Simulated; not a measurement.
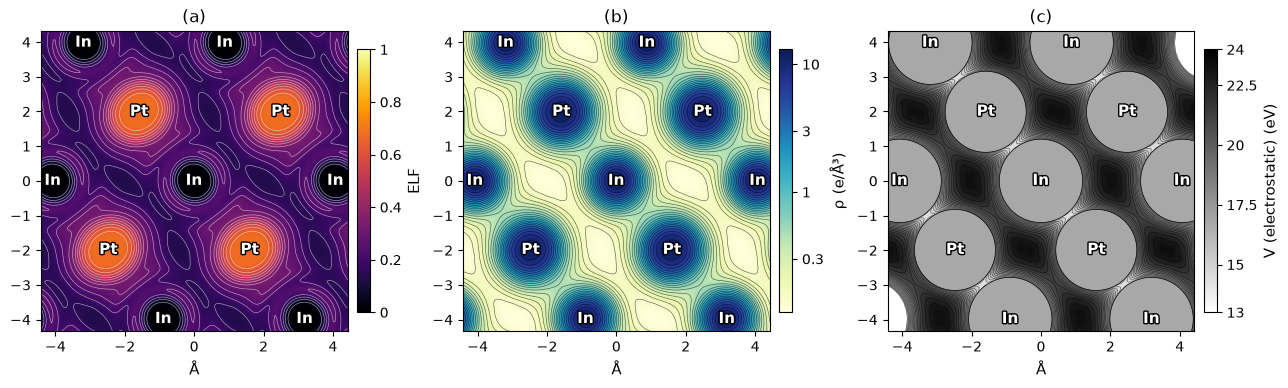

InPt3. (a) ELF; (b) valence charge density (pseudo); (c) electrostatic potential energy of an electron on the (100) plane of the conventional cell. Grey discs cover the atomic cores in the potential map.

Space group P-1; changed on purpose from its base cell (engineering shear strain xz -0.2200, engineering shear strain yz -0.1100); computed pressure about 15 GPa in this cell; computed without spin polarisation.

These are results of DFT PBE, scalar-relativistic, plane waves, PAW, not measurements.

The density is the valence pseudo-density of a PAW calculation; it isn't the true density close to the nuclei.

```
In Pt
1.0
     0.00000    4.04902   -0.22270
     4.04902    0.00000   -0.44539
     0.44539    0.22270   -4.04902
In Pt
1 3
Direct
  0.00000 0.00000 0.00000
  0.50000 0.50000 0.00000
  0.50000 0.00000 0.50000
  0.00000 0.50000 0.50000
```

Q: What do the fields say about this system?

A:
- The plane passes through In and Pt nuclei.
- In–Pt (2.55 Å): ρ is about 0.48 e/Å³ halfway; the ELF is about 0.30 at the midpoint (no localised pair shows between them).
- Between the atoms the lowest density in this plane is 0.11 e/Å³.
- The features right at Pt lie inside the PAW spheres, where the map follows smoothed inner orbitals and isn't to be read closely.
- Outside the cores the potential energy rises away from the atoms and is highest about 1.9 Å from the nearest atoms; its zero is arbitrary.

Time and hardware: the PBE single point behind this (4 atoms in its input) took 41 s (wall time) on 2 threads of AMD EPYC 7R43 (Zen 3), with a peak memory of 1.1 GiB. Launch command: `dft run input.yaml --threads 2 --pin off --max-ram 4096MiB --backend cpu --events-out ev --progress --plain --runs-dir out`. The host was shared with other jobs. The program was a development build.
